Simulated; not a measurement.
# Energy of C along an even scaling of the cell

System: C (P6₃/mmc, 4 atoms in the cell).
Method: Kohn-Sham DFT of a periodic cell, PBEsol, all-electron LAPW, scalar-relativistic, no spin polarisation.

The 7 runs differ only in the geometry, by an even scaling of the cell at fixed fractional positions. The structure derives from an entry of the Crystallography Open Database.

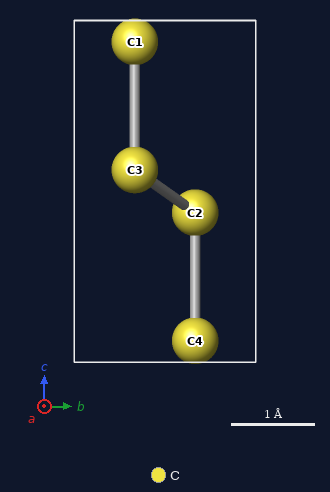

Figure 1. The structure of run 4 (ball-and-stick view of the cell of the calculation, along the a axis; atoms are numbered from 1 in the order of the input). An atom can appear more than once, as a periodic image.

## Input of run 4
```yaml
crystal:
  lattice:
    - [2.5221, 0.0, 0.0]
    - [-1.26105, 2.1842026709, 0.0]
    - [0.0, 0.0, 4.1186]
  atoms:
    - { symbol: C, position: [0.6666666667, 0.3333333333, 0.9375] }
    - { symbol: C, position: [0.3333333333, 0.6666666667, 0.4375] }
    - { symbol: C, position: [0.6666666667, 0.3333333333, 0.5625] }
    - { symbol: C, position: [0.3333333333, 0.6666666667, 0.0625] }
kpoints:
  mp_grid: { grid: [12, 12, 7] }
scf:
  occupations: { method: fermi_dirac, width: 0.05 }
hamiltonian:
  xc: pbesol
  pseudopotentials: { kind: all_electron, lapw: { basis_error: 0.002 } }
output:
  forces: true
  stress: true
  eigenvalues: true
```

Command:
```bash
dft run input.yaml --threads 2 --pin off --max-ram 6144MiB --backend cpu --events-out ev --progress --plain --runs-dir out
```

Lattice vectors (Å) and fractional positions of run 4:
```
   2.522100    0.000000    0.000000
  -1.261050    2.184203    0.000000
   0.000000    0.000000    4.118600
C   0.666667  0.333333  0.937500
C   0.333333  0.666667  0.437500
C   0.666667  0.333333  0.562500
C   0.333333  0.666667  0.062500
```

Run 5 differs from it as follows:
```diff
-    - [2.5221, 0.0, 0.0]
-    - [-1.26105, 2.1842026709, 0.0]
-    - [0.0, 0.0, 4.1186]
+    - [2.5388031358, 0.0, 0.0]
+    - [-1.2694015679, 2.1986680108, 0.0]
+    - [0.0, 0.0, 4.1458762916]
```

## Results, with one run withheld

```tsv
run	volume per atom (Å³)	free energy per atom, from the lowest run given (meV)	pressure (GPa)	gap on the mesh (eV)
1	5.332	23.72	27.09	2.93
2	5.445	8.53	15.98	3.01
3	5.559	0.85	5.87	3.08
4	5.672	0.00	−3.34	3.14
5	5.786	?	?	?
6	5.899	16.40	−19.33	3.27
7	6.012	32.57	−26.26	3.32
```

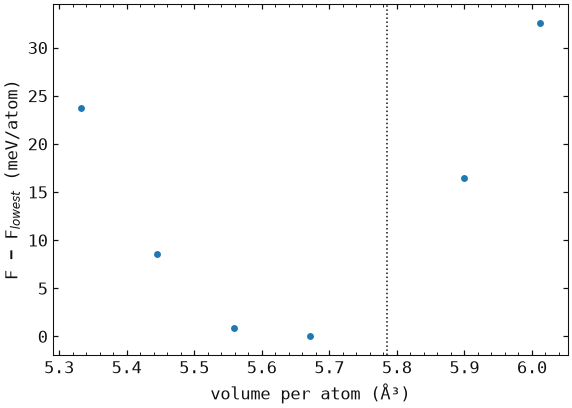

Figure 2. Free energy per atom of the runs given; the dotted line marks run 5.

What should run 5 give?

A cubic polynomial in V^(−2/3) (the Birch–Murnaghan form), fitted to the 6 runs given, misses them by at most 0.03 meV per atom. With x = V^(−2/3) − 0.31543 Å⁻², it reads F = −0.39414 − 199.35 x + 1.7899e+05 x² − 97125 x³ (meV per atom). At run 5 it gives 5.40 meV per atom, and the run itself gives 5.37. The slope of the fit gives a pressure −dF/dV of −11.75 GPa there, and the run prints −11.71 GPa. The fit has its minimum at 5.630 Å³ per atom, where V d²F/dV² gives 452 GPa. Cell shape and fractional positions are held, so this is the stiffness under even scaling; the relaxed bulk modulus wasn't computed. The gap on the mesh goes, without turning, from 2.93 eV in run 1 to 3.32 eV in run 7; run 5 has 3.21 eV. These are gaps of this functional on this mesh, which can miss the band edges; they aren't the measured gap.

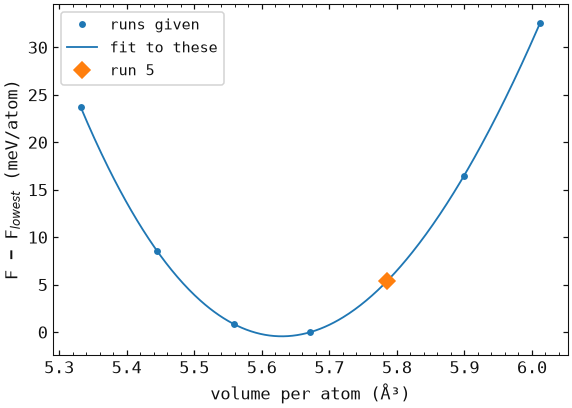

Figure 3. The fit and the withheld run.

## Output, shortened to warnings, some set-up lines, iterations and results (run 5)
```
Basis set: ecut = 405.503084584117 eV, 403 PW (Γ), exchange–correlation at level 2
Symmetry: 24 space group operations
k-points: 76 of 1008
Initial density: superposition of atomic densities (chi_scale 0.1, normalization cell)
[...]
SCF iter   1: F=—  HF=-4131.552498 eV  |F-HF|=—  |Δ(HF+E_count)|=         —  Δρ=1.30e-1  dr2=2.84e0  ethr=1.18e-2  ⟨swp⟩=2.0  Hψ=9116  notcnv=0
SCF iter   2: F=—  HF=-4130.393918 eV  |F-HF|=—  |Δ(HF+E_count)|=    1.16e0  Δρ=5.09e-2  dr2=3.98e-1  ethr=1.18e-2  ⟨swp⟩=3.0  Hψ=3319  notcnv=0  defer=1
SCF iter   3: F=—  HF=-4130.250052 eV  |F-HF|=—  |Δ(HF+E_count)|=   1.44e-1  Δρ=3.89e-3  dr2=1.06e-3  ethr=4.44e-6  ⟨swp⟩=2.9  Hψ=6379  notcnv=0
SCF iter   4: F=—  HF=-4130.250130 eV  |F-HF|=—  |Δ(HF+E_count)|=   7.83e-5  Δρ=2.72e-4  dr2=6.58e-6  ethr=4.42e-6  ⟨swp⟩=2.0  Hψ=2740  notcnv=0
SCF iter   5: F=-4130.250134 eV  HF=-4130.250134 eV  |F-HF|=2.80e-8  |Δ(HF+E_count)|=   3.87e-6  Δρ=1.98e-5  dr2=2.89e-8  ethr=2.74e-8  ⟨swp⟩=3.0  Hψ=3176  notcnv=0
SCF 1 converged in 5 iterations: F = -4130.250134 eV  dr2 = 2.89e-8
SCF converged after 5 iterations
Free energy (F): -4130.250134 eV
Harris-Foulkes:  -4130.250134 eV  (|F-HF|=2.80e-8)
Internal energy: -4130.250134 eV  (E = F + TS)
E sigma→0 (E₀):  -4130.250134 eV
Fermi energy:    15.136606 eV
--- Per-component energies (eV) ---
  E_band       = -1939.996322
  E_kinetic    = 4107.912743
  E_xc         = -572.214336
  E_electrostatic = -7665.948542  (all electrons and nuclei)
  E_smearing   = -0.000000  (= −TS)
  E_closure    = 0.000000  (closes the sum)
  E_atoms      = -4091.869433  (free atoms, spherical and without spin; not in F)
  Σ components = -4130.250134   (vs F -4130.250134, Δ=0.00e0)
  Basis errors (estimates in eV, not in F): energy 1.3e-3 per atom: plane waves 1.3e-3 (7.7e-4 summed), levels above the bands 1.2e-53, relativity 4.5e-9, radial functions 4.0e-5, core shells 0.0e0; eigenvalues (radial functions only) 2.9e-6; not estimated: angular momenta, meshes, grids; target …
--- Forces (eV/Å), atoms counted from 1 ---
  atom   1  C      0.00000000     0.00000000    -0.03323461
  atom   2  C     -0.00000000    -0.00000000    -0.03323461
  atom   3  C      0.00000000     0.00000000     0.03323461
  atom   4  C     -0.00000000    -0.00000000     0.03323461
  max |Σ_I F_I| component: 6.94e-18 eV/Å
--- Stress (GPa, compression-positive) ---
      -19.666682      -0.000000      -0.000000
       -0.000000     -19.666682      -0.000000
       -0.000000      -0.000000       4.201709
  P = ⅓ Tr σ = -11.7106 GPa (-117.106 kbar)
```

Timing: 7 timed runs behind this (PBEsol single point; inputs of 4 atoms) needed 6.1 to 6.5 s of wall time each (median 6.3 s), on 2 threads of Arm Neoverse V1. The hosts were shared, so the times are rough. The program was a development build.
